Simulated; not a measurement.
## Run report: Ta, geometry relaxation

System: Ta (Fm-3m, 1 atom in the cell).
Method: DFT LDA, scalar-relativistic, plane waves, PAW, no spin polarisation.

The structure derives from an entry of the Crystallography Open Database.

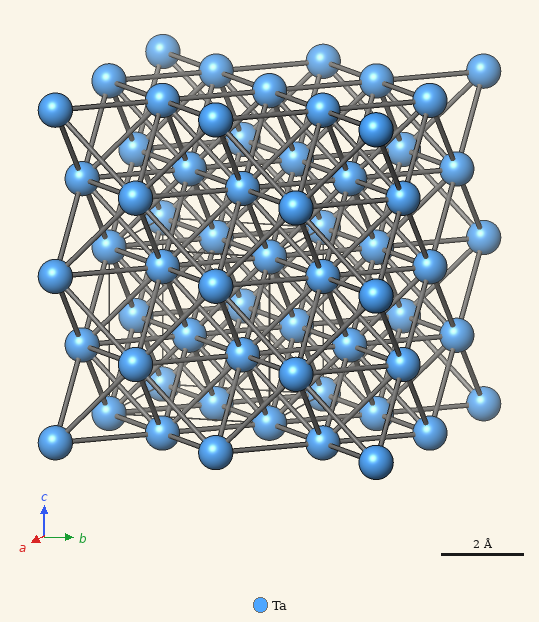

Figure 1. The starting structure (ball-and-stick view of the cell 4 times as large as that of the calculation, set on its symmetry axes, repeated 2 × 2 × 2, seen slightly off an axis). Near neighbours in the crystal (not all of them lie inside the picture): Ta has 12 Ta at 2.93 Å.

### Input file
```yaml
crystal:
  lattice:
    - [0.0, 2.0735343703, 2.0735343703]
    - [2.0735343703, 0.0, 2.0735343703]
    - [2.0735343703, 2.0735343703, 0.0]
  atoms:
    - { symbol: Ta, position: [0.0, 0.0, 0.0] }
basis:
  ecutwfc: 420
kpoints:
  mp_grid: { grid: [18, 18, 18] }
hamiltonian:
  xc: lda
scf:
  occupations: { method: gaussian, width: 0.1 }
output:
  forces: true
  stress: true
  eigenvalues: true
  write_density: true
  write_potential: true
  elf: true
  volumetric_format: npy
relax:
  adjacent_minimum: "off"
  f_tol: 0.005
  max_steps: 80
  cell: { stress_tol: 0.05 }
```

Launch command:
```bash
dft run input.yaml --threads 1 --pin off --max-ram 3072MiB --backend cpu --events-out ev --progress --plain --runs-dir out
```

### Log
```
Engine: dft, x86_64-unknown-linux-gnu
Pseudopotentials: kind: paw
Pseudopotential: Ta, paw, valence charge 13, recommended cutoff 420 eV (normal), Ta.paw
Functional definition: SPW92
  exchange = slater_x
  correlation = pw_c
Crystal: 1 atoms, lattice volume = 17.831 Å³
Basis set: ecut = 420 eV, 339 PW (Γ)
Bands: 11, of which v1, the nominal top of the filled ones, is band 7 counted from 1 (6 counted from 0)
Symmetry: 48 space group operations
Space group: Fm-3m (ITA 225), of the structure as read, at distance tolerance 2.6e-5 Å
k-points: 195 of 5832
Non-local potential: Ta, projectors of the file, l = 0: 3, l = 1: 2, l = 2: 2, l = 3: 1
PAW form: soft (Blöchl's): semilocal exchange-correlation on the pseudo side does not see the compensation charge
PAW frozen core: Ta, regenerated for the run's functional, and the local potential with it (the file was generated under x = pbe(κ = 0.804, μ = 0.2195149727645171), c = pbe(β = 0.06672455060314922))
PAW one-centre angular grid: Ta, 590 points (default); XC on 64 Gauss nodes
Initial density: superposition of atomic densities (neutral atoms: chi_scale 0, normalization atom), corrected by the library's trained network
Initial wavefunctions: pseudopotential atomic-orbital guess
Functional: x = slater, c = lda
SCF iter   1: F=—  HF=-9682.323526 eV  |F-HF|=—  |Δ(HF+E_count)|=         —  Δρ=4.37e-3  dr2=2.50e-3  ethr=1.77e-3  ⟨swp⟩=5.1  Hψ=12077  notcnv=0
preconditioner: auto → none  [metal: Δε(μ)=0.006 eV  Ē_g=8.189 eV  σ=0.100 eV  W_gap=0.03  n_scr=0 (ndim 8)  ℏωp=19.7 eV  f_vac=0.000  D(μ)=1.33/eV (n_scr^D=14)]
SCF iter   2: F=—  HF=-9682.322767 eV  |F-HF|=—  |Δ(HF+E_count)|=   7.59e-4  Δρ=1.88e-3  dr2=2.50e-4  ethr=1.92e-5  ⟨swp⟩=1.6  Hψ=3962  notcnv=0  defer=1
SCF iter   3: F=—  HF=-9682.322797 eV  |F-HF|=—  |Δ(HF+E_count)|=   3.01e-5  Δρ=4.60e-4  dr2=1.04e-5  ethr=1.93e-6  ⟨swp⟩=1.5  Hψ=2187  notcnv=0  defer=1
SCF iter   4: F=—  HF=-9682.322800 eV  |F-HF|=—  |Δ(HF+E_count)|=   3.66e-6  Δρ=2.31e-5  dr2=3.08e-8  ethr=7.99e-8  ⟨swp⟩=1.2  Hψ=2138  notcnv=0  defer=1
iter 5 did not close the SCF: its close was put off for the readings that it lacked (scf_convergence_deferred on its scf_iter line)
SCF iter   5: F=-9682.322800 eV  HF=-9682.322800 eV  |F-HF|=1.14e-9  |Δ(HF+E_count)|=   1.55e-8  Δρ=2.77e-6  dr2=1.37e-9  ethr=2.37e-10  ⟨swp⟩=2.8  Hψ=3194  notcnv=0  defer=1
SCF iter   6: F=-9682.322800 eV  HF=-9682.322800 eV  |F-HF|=7.28e-12  |Δ(HF+E_count)|=  6.49e-10  Δρ=3.91e-7  dr2=1.35e-11  ethr=1.06e-11  ⟨swp⟩=5.8  Hψ=10974  notcnv=0
SCF 1 converged in 6 iterations: F = -9682.322800 eV  dr2 = 1.35e-11
  greatest PAW one-centre occupation: 1.000 electrons in one spin orbital (limit 2), on the Ta atom at site 0 (counted from 0), in its partial waves of l = 0
relax step   1: F+E_penalty+E_count = -9682.32280040 eV  Δ(F+E_penalty+E_count) = +0.000e0 eV  max|allowed force component| = 0.000e0 eV/Å  Δτ_max = 0.0000 Å  P = -1.070 GPa  Ω = 17.831 Å³  (6 SCF iters, dr2 threshold 1.00e-7 eV, accepted)
Crystal: 1 atoms, lattice volume = 17.469 Å³
Basis set: ecut = 420 eV, 331 PW (Γ)
Initial density: handed on by an earlier stage of this run
Initial wavefunctions: those handed on with the density
iter 1 solved again at ethr=7.53e-7 eV; its pass at ethr=3.10e-3 eV (dr2=9.79e-5 eV) is discarded
SCF iter   1: F=—  HF=-9682.320397 eV  |F-HF|=—  |Δ(HF+E_count)|=         —  Δρ=5.99e-4  dr2=4.42e-5  ethr=7.53e-7  ⟨swp⟩=2.4  Hψ=15222  notcnv=0
preconditioner: auto → none  [metal: Δε(μ)=0.016 eV  Ē_g=8.368 eV  σ=0.100 eV  W_gap=0.09  n_scr=0 (ndim 8)  ℏωp=19.9 eV  f_vac=0.000  D(μ)=1.24/eV (n_scr^D=14)]
SCF iter   2: F=—  HF=-9682.320407 eV  |F-HF|=—  |Δ(HF+E_count)|=   1.00e-5  Δρ=2.23e-4  dr2=3.29e-6  ethr=3.40e-7  ⟨swp⟩=2.7  Hψ=3048  notcnv=0
SCF iter   3: F=—  HF=-9682.320416 eV  |F-HF|=—  |Δ(HF+E_count)|=   8.53e-6  Δρ=4.63e-5  dr2=9.79e-8  ethr=7.69e-10  ⟨swp⟩=7.5  Hψ=14757  notcnv=0
SCF iter   4: F=-9682.320416 eV  HF=-9682.320416 eV  |F-HF|=9.82e-11  |Δ(HF+E_count)|=   5.58e-7  Δρ=1.76e-6  dr2=2.51e-10  ethr=7.53e-10  ⟨swp⟩=7.6  Hψ=10182  notcnv=0
SCF 2 converged in 4 iterations: F = -9682.320416 eV  dr2 = 2.51e-10
relax step   2: F+E_penalty+E_count = -9682.32041624 eV  Δ(F+E_penalty+E_count) = +2.384e-3 eV  max|allowed force component| = 0.000e0 eV/Å  Δτ_max = 0.0000 Å  P = +3.344 GPa  Ω = 17.469 Å³  energy of the carried Pulay correction = +1.005e-4 eV  (4 SCF iters, dr2 threshold 1.00e-7 eV, rejected (line search))
Crystal: 1 atoms, lattice volume = 17.741 Å³
iter 1 solved again at ethr=4.51e-7 eV; its pass at ethr=3.10e-3 eV (dr2=5.86e-5 eV) is discarded
SCF iter   1: F=—  HF=-9682.323119 eV  |F-HF|=—  |Δ(HF+E_count)|=         —  Δρ=4.54e-4  dr2=2.61e-5  ethr=4.51e-7  ⟨swp⟩=2.5  Hψ=15179  notcnv=0
preconditioner: auto → none  [metal: Δε(μ)=0.004 eV  Ē_g=8.243 eV  σ=0.100 eV  W_gap=0.02  n_scr=0 (ndim 8)  ℏωp=19.7 eV  f_vac=0.000  D(μ)=1.31/eV (n_scr^D=14)]
SCF iter   2: F=—  HF=-9682.323125 eV  |F-HF|=—  |Δ(HF+E_count)|=   5.92e-6  Δρ=1.68e-4  dr2=1.91e-6  ethr=2.01e-7  ⟨swp⟩=2.7  Hψ=3040  notcnv=0
SCF iter   3: F=—  HF=-9682.323130 eV  |F-HF|=—  |Δ(HF+E_count)|=   4.94e-6  Δρ=3.56e-5  dr2=6.02e-8  ethr=1.47e-8  ⟨swp⟩=2.0  Hψ=2576  notcnv=0
SCF iter   4: F=—  HF=-9682.323130 eV  |F-HF|=—  |Δ(HF+E_count)|=   3.35e-7  Δρ=9.56e-7  dr2=8.27e-11  ethr=4.63e-10  ⟨swp⟩=2.4  Hψ=3078  notcnv=0
SCF iter   5: F=-9682.323130 eV  HF=-9682.323130 eV  |F-HF|=0.00e0  |Δ(HF+E_count)|=  3.64e-12  Δρ=1.11e-7  dr2=4.25e-13  ethr=1.00e-12  ⟨swp⟩=5.8  Hψ=8005  notcnv=0
SCF 3 converged in 5 iterations: F = -9682.323130 eV  dr2 = 4.25e-13
relax step   3: F+E_penalty+E_count = -9682.32313016 eV  Δ(F+E_penalty+E_count) = -3.298e-4 eV  max|allowed force component| = 0.000e0 eV/Å  Δτ_max = 0.0000 Å  P = -0.024 GPa  Ω = 17.741 Å³  energy of the carried Pulay correction = +2.454e-5 eV  (5 SCF iters, accepted)
Initial wavefunctions: pseudopotential atomic-orbital guess (no wavefunctions were taken with the density)
iter 1 solved again at ethr=6.36e-8 eV; its pass at ethr=3.10e-3 eV (dr2=8.26e-6 eV) is discarded
SCF iter   1: F=—  HF=-9682.323106 eV  |F-HF|=—  |Δ(HF+E_count)|=         —  Δρ=6.17e-6  dr2=6.81e-10  ethr=6.36e-8  ⟨swp⟩=3.1  Hψ=17793  notcnv=0
eigensolver tolerance schedule: the retry pair's looser diagonalisation over-reported the residual by 12125.83 of it (diagonalisation noise at 0.33 of the residual, at the tolerance the schedule requests for it); recorded, not acted on — ethr = c·dr2/N_el stays at c = 1.0e-1
preconditioner: auto → none  [metal: Δε(μ)=0.004 eV  Ē_g=8.241 eV  σ=0.100 eV  W_gap=0.02  n_scr=0 (ndim 8)  ℏωp=19.7 eV  f_vac=0.000  D(μ)=1.31/eV (n_scr^D=14)]
SCF iter   2: F=—  HF=-9682.323106 eV  |F-HF|=—  |Δ(HF+E_count)|=   7.38e-8  Δρ=3.00e-6  dr2=1.49e-10  ethr=5.24e-12  ⟨swp⟩=3.1  Hψ=3961  notcnv=0
SCF iter   3: F=—  HF=-9682.323106 eV  |F-HF|=—  |Δ(HF+E_count)|=  8.73e-11  Δρ=3.36e-7  dr2=1.47e-11  ethr=1.15e-12  ⟨swp⟩=2.0  Hψ=2525  notcnv=0
SCF iter   4: F=-9682.323106 eV  HF=-9682.323106 eV  |F-HF|=0.00e0  |Δ(HF+E_count)|=  1.09e-11  Δρ=8.50e-8  dr2=9.29e-13  ethr=1.00e-12  ⟨swp⟩=5.6  Hψ=8595  notcnv=0
SCF 4 converged in 4 iterations: F = -9682.323106 eV  dr2 = 9.29e-13
relax step   4: F+E_penalty+E_count = -9682.32310585 eV  Δ(F+E_penalty+E_count) = +2.431e-5 eV  max|allowed force component| = 0.000e0 eV/Å  Δτ_max = 0.0000 Å  P = -0.026 GPa  Ω = 17.741 Å³  stress off target by 2.57e-2 GPa  SCF on the basis re-selected at this cell (its energy is not comparable with the rows above)  (4 SCF iters)
```

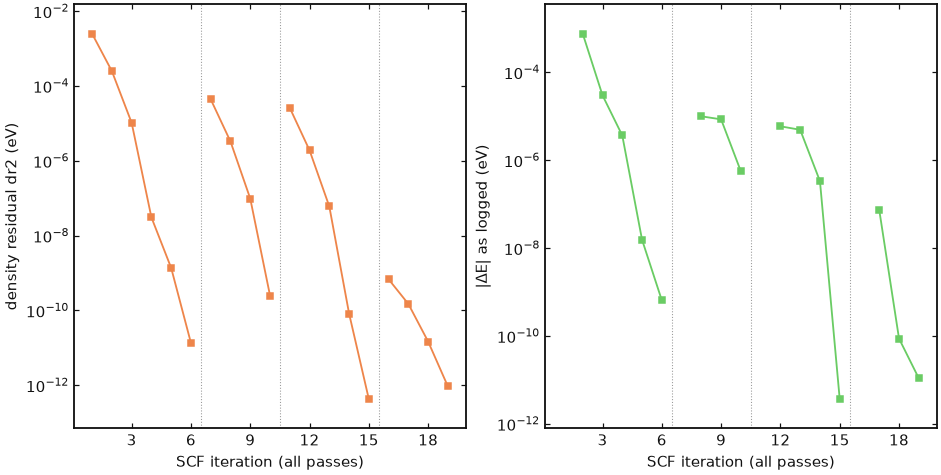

Figure 2. Convergence of the self-consistent field: density residual dr2 and size of the energy change against the SCF iteration. The dotted lines part the SCF passes of the relaxation: geometry steps, rejected trials and re-solves on a re-selected basis. The passes take 6, 4, 5 and 4 iterations.

```
basis re-selected at this cell: Δ(F+E_penalty+E_count) = +2.431e-5 eV, ΔP = -0.002 GPa vs the last step (what re-selecting the basis moved, of the pressure what is left beyond the Pulay correction that the steps carried, after the strain that the cell walked since its last selection, with what the two solves' SCF thresholds leave and, on support functions, any second-order correction that the steps lacked; it is no measure of the basis error at this ecutwfc). This SCF's stress stands 2.57e-2 GPa from its target on what of the cell is left free (relax.cell.stress_tol is 5.00e-2 GPa) and its largest allowed force component is 0.00e0 eV/Å (relax.f_tol is 5.00e-3 eV/Å): within both
SCF converged after 4 iterations
Free energy (F): -9682.323106 eV
Harris-Foulkes:  -9682.323106 eV  (|F-HF|=0.00e0)
Internal energy: -9682.316558 eV  (E = F + TS)
E sigma→0 (E₀):  -9682.319832 eV
Entropy (-TS):   -0.006548 eV (-6.548 meV/atom)
Fermi energy:    19.013879 eV
--- Per-component energies (eV) ---
  E_band       = -103.148045
  E_kinetic    = 367.098986
  E_local      = -545.157591  (includes V_loc(G=0)·N_el)
  E_nonlocal   = 20.573866
  E_hartree    = 188.338041
  E_xc         = -217.052930
  E_vxc        = -204.346448  (∫ρ·V_xc dr)
  E_paw        = -8148.908040  (= ΣΔE_a)
  E_vpaw       = -117.993066  (= ΣTr[D̂ρ^β])
  E_aug_tail   = 0.000148  (compensation charges beyond the density's cutoff)
  E_ewald      = -1347.467942
  E_core_change = 0.258903  (= ΣΔE_core)
  E_smearing   = -0.006548  (= −TS)
  E_closure    = 0.000000  (closes the sum)
  Σ components = -9682.323106   (vs F -9682.323106, Δ=0.00e0)
--- Forces (eV/Å), atoms counted from 1 ---
  atom   1  Ta     0.00000000    -0.00000000     0.00000000
  max |Σ_I F_I| component: 4.93e-32 eV/Å
--- Stress (GPa, compression-positive) ---
       -0.025733      -0.000000      -0.000000
       -0.000000      -0.025733       0.000000
       -0.000000       0.000000      -0.025733
  P = ⅓ Tr σ = -0.0257 GPa (-0.257 kbar)
--- Band table (eV; the first three rows and the last of 195) ---
  k-point 0: bands = ["-48.4202", "-14.3457", "-14.3457", "-14.3457", "10.6864", "19.3762", "19.3762", "19.3762", "22.5744", "22.5744", "31.3988"]
  k-point 1: bands = ["-48.4168", "-14.3861", "-14.3507", "-14.3507", "10.8195", "19.2617", "19.4405", "19.4405", "22.5090", "22.5090", "31.6741"]
  k-point 2: bands = ["-48.4069", "-14.5013", "-14.3652", "-14.3652", "11.2045", "18.9665", "19.6077", "19.6077", "22.3608", "22.3608", "32.4038"]
  k-point 194: bands = ["-48.2671", "-15.2181", "-15.0943", "-14.8098", "15.9522", "17.3143", "18.3220", "21.1628", "25.9147", "29.4342", "29.5840"]
--- Relaxed structure (3 steps of the walk, 2 accepted, 1 SCFs on fresh bases) ---
  F+E_penalty+E_count = -9682.32310585 eV   max|allowed force component| = 0.000e0 eV/Å   (the final SCF, on the basis selected at the relaxed cell)
  cell:  # Å, volume = 17.7414 Å³
    - [-5.09537203289559e-35, 2.0700762704526983, 2.0700762704526983]
    - [2.0700762704526983, 6.369215041119483e-36, 2.0700762704526983]
    - [2.0700762704526983, 2.0700762704526983, -1.2738430082238974e-35]
  atoms:
    - { symbol: Ta, position: [0.0, 0.0, 0.0] }
```

### Trajectory as extended XYZ (Å, eV, eV/Å), 4 frames, from step=1 to step=4
```
1
Lattice="0.0000 2.0735 2.0735 2.0735 0.0000 2.0735 2.0735 2.0735 0.0000" Properties=species:S:1:pos:R:3:forces:R:3 step=1 energy=-9682.32280 pressure_GPa=-1.07
Ta    0.0000    0.0000    0.0000    0.0000   0.0000   0.0000
1
Lattice="0.0000 2.0594 2.0594 2.0594 0.0000 2.0594 2.0594 2.0594 0.0000" Properties=species:S:1:pos:R:3:forces:R:3 step=2 energy=-9682.32042 pressure_GPa=3.34 accepted=F
Ta    0.0000    0.0000    0.0000    0.0000   0.0000   0.0000
1
Lattice="0.0000 2.0701 2.0701 2.0701 0.0000 2.0701 2.0701 2.0701 0.0000" Properties=species:S:1:pos:R:3:forces:R:3 step=3 energy=-9682.32313 pressure_GPa=-0.02
Ta    0.0000    0.0000    0.0000    0.0000   0.0000   0.0000
1
Lattice="0.0000 2.0701 2.0701 2.0701 0.0000 2.0701 2.0701 2.0701 0.0000" Properties=species:S:1:pos:R:3:forces:R:3 step=4 energy=-9682.32311 pressure_GPa=-0.03
Ta    0.0000    0.0000    0.0000    0.0000   0.0000   0.0000
```

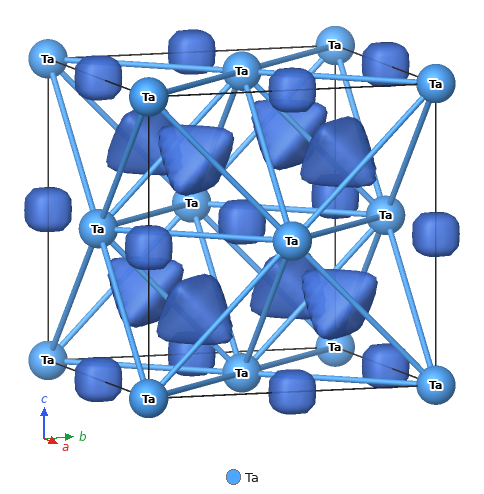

Figure 3. Isosurface of the ELF at 0.5 (blue), seen slightly off an axis. Only the valence region is drawn (cores and ρ < 0.01 e/Å³ removed). Sticks mark near contacts. The outline is the cell set on symmetry axes. Profiles from the grid: Ta–Ta (2.93 Å): the ELF is about 0.30 at the midpoint; no shared electron pair. The fields are those of the smooth PAW valence density.

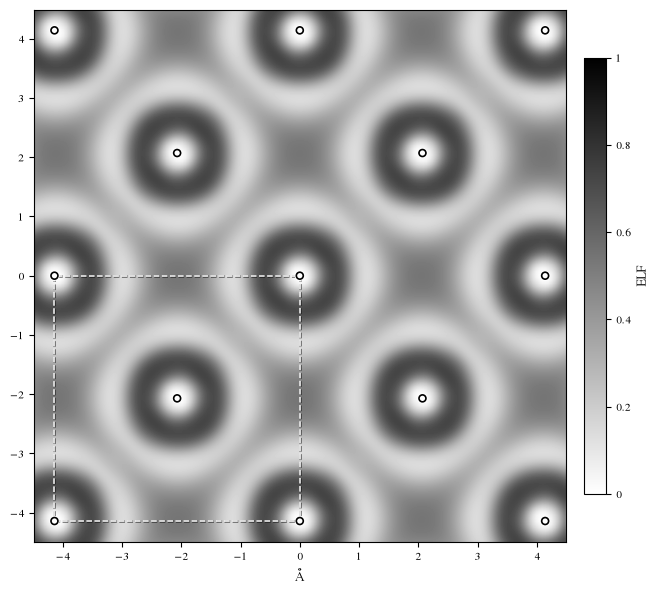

Figure 4. Electron localisation function on the (100) plane of the conventional cell. Circles mark the nuclei in the plane (Ta). The section cuts through Ta sites. Ta–Ta (2.93 Å): the ELF is about 0.30 at the midpoint (no shared electron pair). 5. The strong features right at Ta lie inside the PAW spheres (semicore, d or f shells) and say nothing about bonding.

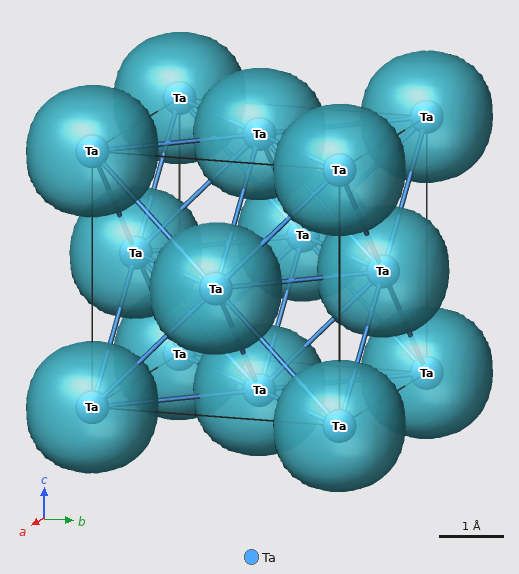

Figure 5. Isosurface of the valence charge density (pseudo) at 0.5 e/Å³ (cyan), seen slightly off an axis. Sticks mark near contacts. The outline is the cell set on symmetry axes. At this value the density breaks into separate islands; it holds about 70 % of the electrons treated as valence (semicore included). It is pinched off along the Ta–Ta (2.93 Å) contacts. On the grid the lowest density along these lines, outside the cores, is 0.29 e/Å³ (Ta–Ta, 2.93 Å).

### Key numbers

```tsv
quantity	value
outcome	converged
space group (tolerance 0.01 Å)	Fm-3m (225)
electrons treated	13
free energy	−9682.3231 eV
Fermi energy	19.014 eV
gap on the k-point mesh	none (metallic)
pressure	−0.03 GPa
final volume	17.74 Å³
largest force (length of the vector) at the end	under 0.001 eV/Å
final cell	a = 2.928 Å, b = 2.928 Å, c = 2.928 Å, α = 60.00°, β = 60.00°, γ = 60.00°
hardware	1 thread of Intel Xeon @ 2.90GHz (Ice Lake), 64 GiB of memory available, shared host
wall time	9.3 s
peak memory	0.36 GiB
```

Spin–orbit coupling is left out, which matters for Ta.
